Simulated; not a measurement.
**Molecular dynamics of C$_{2}$H$_{3}$AlCl$_{3}$N (part 1 of 2)**

- system: C$_{2}$H$_{3}$AlCl$_{3}$N
- method: RKS PBE-d3bj/6-31G*

The geometry comes from this level: PBE0-D4/def2-TZVP. Figures and captions count atoms from 1; the log counts them from 0 in places.

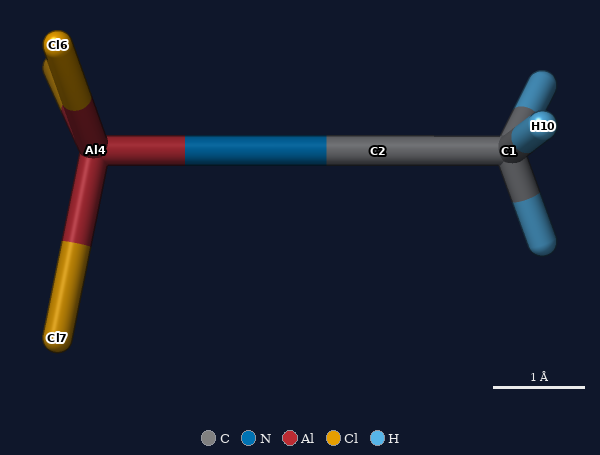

Fig. 1: The starting structure (stick view, seen at a tilt; atoms are numbered from 1 in the order of the input). Sticks mark near contacts. Bond lengths as drawn: Al–Cl 2.11 Å, Al–N 1.97 Å, C–C 1.44 Å, C–H 1.09 Å and C–N 1.14 Å.

The input
```yaml
crystal:
  periodic: [false, false, false]
  atoms:
    - {symbol: C, position_ang: [0.172711, -1.381508, 1.757079]}
    - {symbol: C, position_ang: [0.066303, -0.496303, 0.627738]}
    - {symbol: N, position_ang: [-0.018008, 0.206014, -0.268361]}
    - {symbol: Al, position_ang: [-0.161634, 1.418103, -1.816300]}
    - {symbol: Cl, position_ang: [1.868479, 1.809453, -2.224729]}
    - {symbol: Cl, position_ang: [-1.270422, 3.010571, -0.994225]}
    - {symbol: Cl, position_ang: [-1.173084, 0.197785, -3.205203]}
    - {symbol: H, position_ang: [0.020777, -2.410782, 1.427715]}
    - {symbol: H, position_ang: [1.164136, -1.284482, 2.202764]}
    - {symbol: H, position_ang: [-0.586059, -1.120151, 2.496622]}
basis:
  gaussian: {orbitals: "6-31G*"}
hamiltonian: {xc: {name: PBE}, dispersion: d3bj}
md: {timestep: 0.5 fs, n_steps: 20, ensemble: nvt_nose_hoover, temperature: 1000, initial_velocities: maxwell_boltzmann, seed: 985}
```

Run on 4 threads of Arm Neoverse V2, 23 GiB of memory available, shared host.

Command:
```bash
dft run in.yaml --threads 4 --pin off --events-out ev --progress --plain --max-ram 11315MiB
```

Log
```
Functional definition: PBE
  name "PBE"
  cite "Perdew, Burke & Ernzerhof, Phys. Rev. Lett. 77, 3865 (1996) doi:10.1103/PhysRevLett.77.3865"
  parent pbe
  parameter kappa = 0.804
  parameter beta = 0.06672455060314922
  exchange = pbe_x(kappa = kappa, mu = beta*pi^2/3)
  correlation = pbe_c(beta = beta)
1519 factors; their error is unknown
mean field evaluation 1: about -47751.4789 eV, gradient 5.7e1 eV
mean field evaluation 2: about -47735.1956 eV, gradient 1.0e2 eV
mean field evaluation 4: about -47758.5606 eV, gradient 4.1e0 eV
mean field evaluation 8: about -47758.6006 eV, gradient 1.3e-1 eV
mean field evaluation 16: about -47758.5439 eV, gradient 1.0e-4 eV
mean field -47758.54385749 eV, -1755.0941148589 hartree, gradient 3.8e-5 eV, S^2 0.000000; 0 other end points of the search recorded, 0 dependent functions left out
the calculation of the forces begins
reference -47758.54390100 eV, -1755.0941164579 hartree; 43, 43 occupied and 84, 84 virtual orbitals, 1519 factors
md step     0: t =     0.00 fs  T =  1000.0 K  F+E_penalty+E_count = -47758.83979173 eV  E_kin = 1.034080 eV  conserved = -47757.80571174 eV  (27 SCF iters)
these checks for a lower state are left out or cut short: starts, cluster_reference, orbital_swaps, neighbouring_geometries, increment
1519 factors; their error is unknown
mean field -47758.51803743 eV, -1755.0931659892 hartree, gradient 9.5e-6 eV, S^2 0.000000; 0 other end points of the search recorded, 0 dependent functions left out
[... from here on the field's lines of each further geometry are left out, up to the last ...]
md step     1: t =     0.50 fs  T =   975.4 K  F+E_penalty+E_count = -47758.81390537 eV  E_kin = 1.008643 eV  conserved = -47757.80526233 eV  (29 SCF iters)
md step     2: t =     1.00 fs  T =   927.0 K  F+E_penalty+E_count = -47758.76300062 eV  E_kin = 0.958591 eV  conserved = -47757.80441089 eV  (30 SCF iters)
md step     3: t =     1.50 fs  T =   867.0 K  F+E_penalty+E_count = -47758.70000791 eV  E_kin = 0.896561 eV  conserved = -47757.80345332 eV  (29 SCF iters)
md step     4: t =     2.00 fs  T =   809.5 K  F+E_penalty+E_count = -47758.63974092 eV  E_kin = 0.837101 eV  conserved = -47757.80265687 eV  (30 SCF iters)
md step     5: t =     2.50 fs  T =   766.4 K  F+E_penalty+E_count = -47758.59471184 eV  E_kin = 0.792552 eV  conserved = -47757.80219350 eV  (29 SCF iters)
md step     6: t =     3.00 fs  T =   744.9 K  F+E_penalty+E_count = -47758.57234938 eV  E_kin = 0.770287 eV  conserved = -47757.80212179 eV  (31 SCF iters)
md step     7: t =     3.50 fs  T =   746.2 K  F+E_penalty+E_count = -47758.57396514 eV  E_kin = 0.771658 eV  conserved = -47757.80240203 eV  (30 SCF iters)
md step     8: t =     4.00 fs  T =   766.4 K  F+E_penalty+E_count = -47758.59526816 eV  E_kin = 0.792475 eV  conserved = -47757.80293297 eV  (31 SCF iters)
md step     9: t =     4.50 fs  T =   797.3 K  F+E_penalty+E_count = -47758.62788987 eV  E_kin = 0.824494 eV  conserved = -47757.80359247 eV  (31 SCF iters)
md step    10: t =     5.00 fs  T =   829.1 K  F+E_penalty+E_count = -47758.66132377 eV  E_kin = 0.857327 eV  conserved = -47757.80426017 eV  (31 SCF iters)
md step    11: t =     5.50 fs  T =   851.4 K  F+E_penalty+E_count = -47758.68490819 eV  E_kin = 0.880430 eV  conserved = -47757.80481922 eV  (31 SCF iters)
md step    12: t =     6.00 fs  T =   855.9 K  F+E_penalty+E_count = -47758.68979035 eV  E_kin = 0.885071 eV  conserved = -47757.80514531 eV  (31 SCF iters)
md step    13: t =     6.50 fs  T =   837.8 K  F+E_penalty+E_count = -47758.67096647 eV  E_kin = 0.866372 eV  conserved = -47757.80511066 eV  (30 SCF iters)
md step    14: t =     7.00 fs  T =   798.0 K  F+E_penalty+E_count = -47758.62925165 eV  E_kin = 0.825230 eV  conserved = -47757.80463177 eV  (30 SCF iters)
md step    15: t =     7.50 fs  T =   744.0 K  F+E_penalty+E_count = -47758.57240614 eV  E_kin = 0.769352 eV  conserved = -47757.80376206 eV  (31 SCF iters)
md step    16: t =     8.00 fs  T =   688.7 K  F+E_penalty+E_count = -47758.51409523 eV  E_kin = 0.712144 eV  conserved = -47757.80275845 eV  (30 SCF iters)
md step    17: t =     8.50 fs  T =   646.7 K  F+E_penalty+E_count = -47758.46983121 eV  E_kin = 0.668723 eV  conserved = -47757.80201927 eV  (28 SCF iters)
md step    18: t =     9.00 fs  T =   628.7 K  F+E_penalty+E_count = -47758.45096655 eV  E_kin = 0.650122 eV  conserved = -47757.80186612 eV  (30 SCF iters)
md step    19: t =     9.50 fs  T =   637.0 K  F+E_penalty+E_count = -47758.45993464 eV  E_kin = 0.658749 eV  conserved = -47757.80232890 eV  (30 SCF iters)
the calculation of the forces begins
reference -47758.19527654 eV, -1755.0813047453 hartree; 43, 43 occupied and 84, 84 virtual orbitals, 1519 factors
1519 factors; their error is unknown
mean field evaluation 192: about -47758.1952 eV, gradient 2.7e-2 eV
mean field -47758.19523302 eV, -1755.0813031462 hartree, gradient 1.1e-5 eV, S^2 0.000000; 1 other end points of the search recorded, 0 dependent functions left out
the calculation of the forces begins
reference -47758.19527654 eV, -1755.0813047453 hartree; 43, 43 occupied and 84, 84 virtual orbitals, 1519 factors
md step    20: t =    10.00 fs  T =   665.3 K  F+E_penalty+E_count = -47758.48978767 eV  E_kin = 0.687930 eV  conserved = -47757.80313921 eV  (29 SCF iters)
```

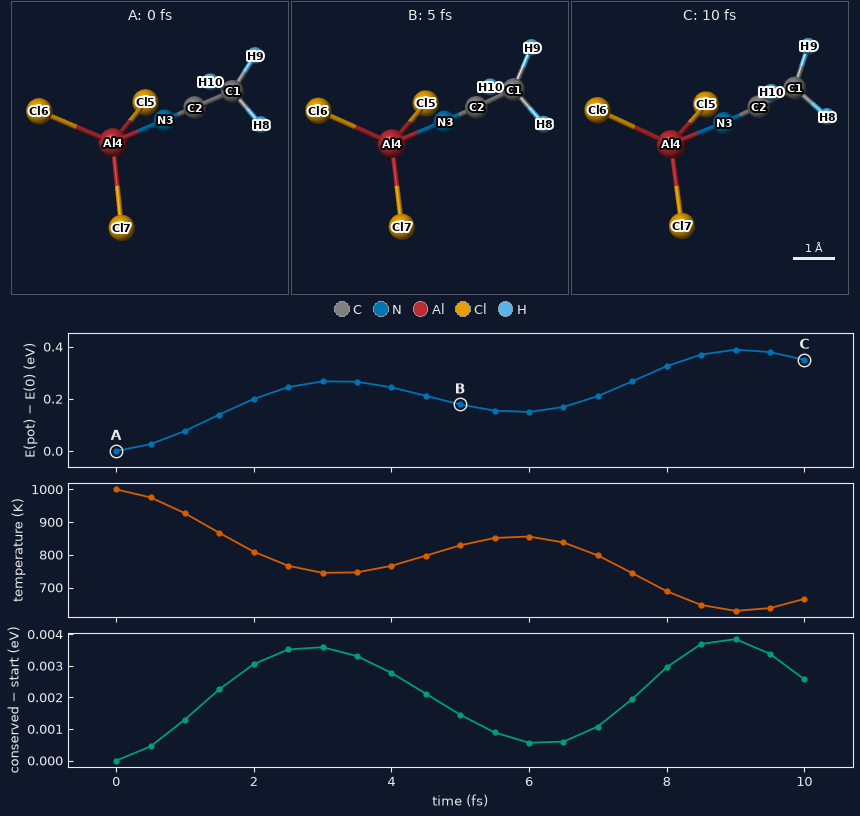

Fig. 2: Frames of the molecular dynamics (ball-and-stick, seen at a tilt) above the curves, on which the letters mark them. The trajectory kept here has 21 frames over 10 fs. The temperature starts at 1000 K, ranges from 629 to 1000 K and averages 744 K over the second half. The potential energy ends 0.350 eV above its first value. The conserved quantity stays within 0.0038 eV. After an unweighted best fit of the last frame on the first, the root-mean-square displacement is 0.17 Å, and H9 has moved furthest (0.31 Å).

```
Total energy: -47758.48983118 eV, -1755.0921294288 hartree
Atom 0 at     0.249904    -1.390694     1.827168 Å, force    -0.419549     0.468913    -0.590860 eV/Å
Atom 1 at     0.144512    -0.568045     0.650421 Å, force    -0.793701     3.537525    -3.893801 eV/Å
Atom 2 at    -0.090306     0.170189    -0.284066 Å, force     1.133452    -3.068888     3.869814 eV/Å
Atom 3 at    -0.225073     1.424159    -1.838514 Å, force     0.769887     0.838546     1.165484 eV/Å
Atom 4 at     1.819762     1.758558    -2.228956 Å, force     0.437062     0.137774     0.002777 eV/Å
Atom 5 at    -1.268119     3.060525    -0.994065 Å, force    -0.155321     0.088421     0.074201 eV/Å
Atom 6 at    -1.102069     0.235824    -3.216891 Å, force    -1.051983    -1.110839    -1.344875 eV/Å
Atom 7 at     0.263905    -2.414936     1.535469 Å, force     0.457273    -1.363191    -0.302718 eV/Å
Atom 8 at     1.014509    -1.136193     2.542242 Å, force     0.833865     0.269964     0.166368 eV/Å
Atom 9 at    -0.693757    -1.268929     2.310877 Å, force    -1.210984     0.201776     0.853610 eV/Å
Dipole moment:     0.077806    -1.308583     1.596066 e Å
```

Trajectory as extended XYZ (Å, eV, eV/Å), 21 frames, from step=0 to step=20
```
10
Properties=species:S:1:pos:R:3:forces:R:3 step=0 time_fs=0.0 energy=-47758.83979 temperature=1000.0
C     0.1727   -1.3815    1.7571   -0.0074   0.0617  -0.0786
C     0.0663   -0.4963    0.6277    0.1858  -1.5493   1.9769
N    -0.0180    0.2060   -0.2684   -0.1999   1.6669  -2.1270
Al   -0.1616    1.4181   -1.8163   -0.0038   0.0309  -0.0394
Cl    1.8685    1.8095   -2.2247    0.3403   0.0599  -0.0609
Cl   -1.2704    3.0106   -0.9942   -0.1851   0.2605   0.1450
Cl   -1.1731    0.1978   -3.2052   -0.1683  -0.2101  -0.2251
H     0.0208   -2.4108    1.4277   -0.0469  -0.3735  -0.0670
H     1.1641   -1.2845    2.2028    0.3323  -0.0011   0.1892
H    -0.5861   -1.1202    2.4966   -0.2470   0.0541   0.2869
10
Properties=species:S:1:pos:R:3:forces:R:3 step=1 time_fs=0.5 energy=-47758.81391 temperature=975.4
C     0.1790   -1.3806    1.7593   -0.5897  -0.3317   0.0153
C     0.0696   -0.4965    0.6239    0.3198  -2.3374   3.0465
N    -0.0213    0.2011   -0.2651   -0.3034   2.4028  -3.0750
Al   -0.1651    1.4182   -1.8178    0.0416   0.0480   0.0572
Cl    1.8658    1.8069   -2.2249    0.3438   0.0615  -0.0562
Cl   -1.2702    3.0129   -0.9943   -0.1829   0.2501   0.1424
Cl   -1.1692    0.2000   -3.2054   -0.2169  -0.2579  -0.2804
H     0.0198   -2.4280    1.4262    0.1285   0.2153   0.1144
H     1.1564   -1.2725    2.2304    0.3669  -0.0317   0.1240
H    -0.6041   -1.1282    2.5003    0.0924  -0.0189  -0.0882
10
Properties=species:S:1:pos:R:3:forces:R:3 step=2 time_fs=1.0 energy=-47758.76300 temperature=927.0
C     0.1851   -1.3797    1.7615   -1.0806  -0.6733   0.1342
C     0.0729   -0.4972    0.6206    0.4509  -3.0068   3.9641
N    -0.0246    0.1966   -0.2623   -0.4056   3.0314  -3.8844
Al   -0.1685    1.4182   -1.8193    0.0868   0.0702   0.1501
Cl    1.8632    1.8043   -2.2251    0.3472   0.0634  -0.0516
Cl   -1.2700    3.0153   -0.9944   -0.1807   0.2398   0.1394
Cl   -1.1653    0.2023   -3.2056   -0.2661  -0.3067  -0.3373
H     0.0191   -2.4446    1.4249    0.2892   0.7229   0.2716
H     1.1496   -1.2605    2.2583    0.3490  -0.0661   0.0350
H    -0.6219   -1.1362    2.5038    0.4098  -0.0747  -0.4211
10
Properties=species:S:1:pos:R:3:forces:R:3 step=3 time_fs=1.5 energy=-47758.70001 temperature=867.0
C     0.1911   -1.3789    1.7638   -1.4571  -0.9486   0.2732
C     0.0763   -0.4985    0.6181    0.5670  -3.4981   4.6536
N    -0.0280    0.1926   -0.2602   -0.4950   3.4965  -4.4837
Al   -0.1719    1.4183   -1.8209    0.1319   0.0981   0.2383
Cl    1.8605    1.8017   -2.2253    0.3508   0.0655  -0.0474
Cl   -1.2698    3.0177   -0.9944   -0.1786   0.2297   0.1361
Cl   -1.1615    0.2045   -3.2058   -0.3158  -0.3563  -0.3958
H     0.0191   -2.4596    1.4242    0.4298   1.1278   0.3977
H     1.1436   -1.2487    2.2863    0.2835  -0.1047  -0.0783
H    -0.6387   -1.1445    2.5063    0.6836  -0.1099  -0.6939
10
Properties=species:S:1:pos:R:3:forces:R:3 step=4 time_fs=2.0 energy=-47758.63974 temperature=809.5
C     0.1967   -1.3784    1.7661   -1.7158  -1.1545   0.4273
C     0.0798   -0.5006    0.6166    0.6556  -3.7636   5.0539
N    -0.0315    0.1892   -0.2589   -0.5597   3.7522  -4.8152
Al   -0.1753    1.4184   -1.8223    0.1766   0.1318   0.3210
Cl    1.8579    1.7991   -2.2255    0.3546   0.0680  -0.0434
Cl   -1.2696    3.0202   -0.9944   -0.1766   0.2199   0.1326
Cl   -1.1577    0.2067   -3.2060   -0.3659  -0.4065  -0.4558
H     0.0202   -2.4718    1.4246    0.5479   1.4241   0.4912
H     1.1382   -1.2371    2.3141    0.1816  -0.1469  -0.2123
H    -0.6539   -1.1530    2.5071    0.9017  -0.1244  -0.8993
10
Properties=species:S:1:pos:R:3:forces:R:3 step=5 time_fs=2.5 energy=-47758.59471 temperature=766.4
C     0.2020   -1.3780    1.7685   -1.8658  -1.2938   0.5903
C     0.0835   -0.5033    0.6161    0.7055  -3.7757   5.1295
N    -0.0350    0.1865   -0.2584   -0.5888   3.7722  -4.8458
Al   -0.1787    1.4185   -1.8238    0.2210   0.1710   0.3980
Cl    1.8553    1.7965   -2.2257    0.3586   0.0708  -0.0398
Cl   -1.2694    3.0226   -0.9945   -0.1747   0.2105   0.1288
Cl   -1.1539    0.2089   -3.2063   -0.4162  -0.4572  -0.5170
H     0.0225   -2.4807    1.4261    0.6429   1.6138   0.5527
H     1.1333   -1.2260    2.3414    0.0587  -0.1913  -0.3599
H    -0.6669   -1.1618    2.5058    1.0587  -0.1203  -1.0367
```

Cost: the run behind this (10 atoms in its input) took 35 s of wall time on 4 threads of Arm Neoverse V2. The machine was shared with other jobs. The program was a development build.
